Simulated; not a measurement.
# Structure of NbAgO₃

NbAgO₃ in the cubic space group Pm3̄m, a = 3.950 Å. The picture shows the structure after relaxing cell and atoms with PBEsol.

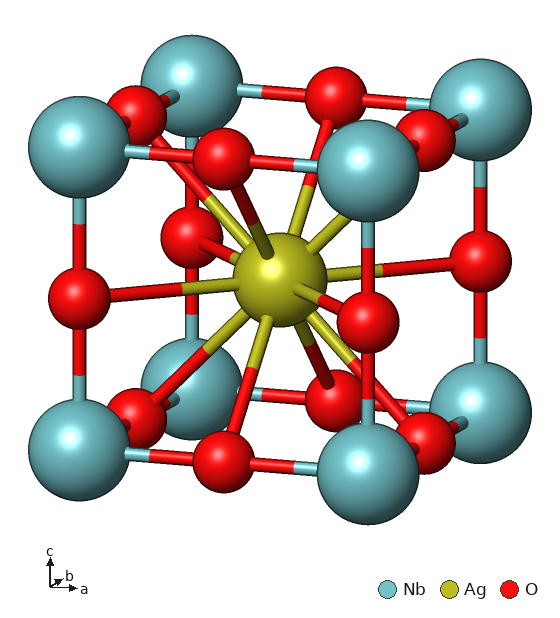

An atom on a face belongs half to this cell, one on an edge a quarter and one at a corner an eighth, since the neighbouring cells share it. That gives:

```
element        place  drawn  share of each  atoms
     Nb  at a corner      8            1/8      1
     Ag       inside      1              1      1
      O   on an edge     12            1/4      3
```

So the cell holds 1 Nb, 1 Ag and 3 O, which is one formula unit of NbAgO₃.

Its volume is 61.64 Å³ and the atoms in it weigh 248.77 u, so the density is 248.77 × 1.6605 / 61.64 = 6.70 g/cm³.

Whether NbAgO₃ takes this structure at room conditions isn't tested here.

Measured cost: 2.3 s on 4 threads of Arm Neoverse V2, shared host (cell relaxation, PBEsol, NbAgO3, 5 atoms, k-mesh 8×8×8, cutoff 420 eV).
